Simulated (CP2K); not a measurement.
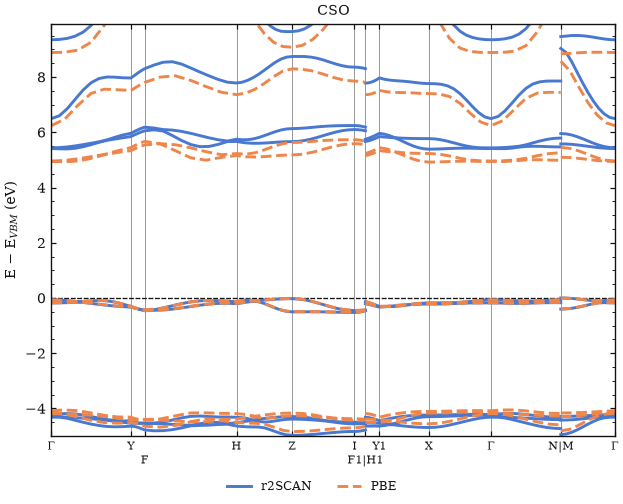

Band structures of CSO, space group Cm, 3 atoms in the primitive cell (a = 4.46 Å, b = 4.46 Å, c = 4.24 Å, α = 97.34°, β = 97.34°, γ = 108.73°), by two methods on the same cell. Each is counted from its own valence-band top.

How do the methods compare?

Answer. r2SCAN gives a gap of 5.39 eV along the path and PBE gives a gap of 4.92 eV along the path.

Settings. r2SCAN: POTENTIAL_UZH S GTH-SCAN-q6, O GTH-SCAN-q6, C GTH-SCAN-q4; TZVP-MOLOPT-SCAN-GTH basis, no spin polarisation, no spin-orbit coupling, 7×7×7 k mesh, Fermi-Dirac smearing of 0.026 eV (CP2K 2026.2). PBE: POTENTIAL_UZH S GTH-PBE-q6, O GTH-PBE-q6, C GTH-PBE-q4; TZVP-MOLOPT-PBE-GTH basis, no spin polarisation, no spin-orbit coupling, 7×7×7 k mesh, Fermi-Dirac smearing of 0.01 eV (CP2K).

In reduced coordinates of the cell that was run, Y is (0.378, 0.378, −0.546), F is (0.436, 0.436, −0.477), H is (0.321, 0.321, 0.385), Z is (0, 0, 0.5), I is (0.5, −0.5, 0.5), F1 is (0.564, −0.436, 0.477), H1 is (0.679, −0.321, −0.385), Y1 is (0.622, −0.378, −0.454), X is (0.5, −0.5, 0), N is (0.5, 0, −0.5) and M is (0.5, 0, 0). The basis of atomic orbitals isn't converged, which shifts gaps and empty levels. LDA, GGA and most meta-GGA functionals understate gaps. The cell comes from a database of computed structures, and whether it is the stable form of this composition wasn't checked.

Wall time of the runs with 3 atoms in the input: PBE band structure, 26 s; r2SCAN band structure, 58 s. They ran on one thread of Intel Xeon Platinum 8259CL (Skylake/Cascade Lake). Launch command: `OMP_NUM_THREADS=1 cp2k.psmp -i cso_bands.inp -o cso_bands.out`. The times give a sense of scale, and aren't a controlled comparison. The hosts were shared with other jobs, which can slow a run.
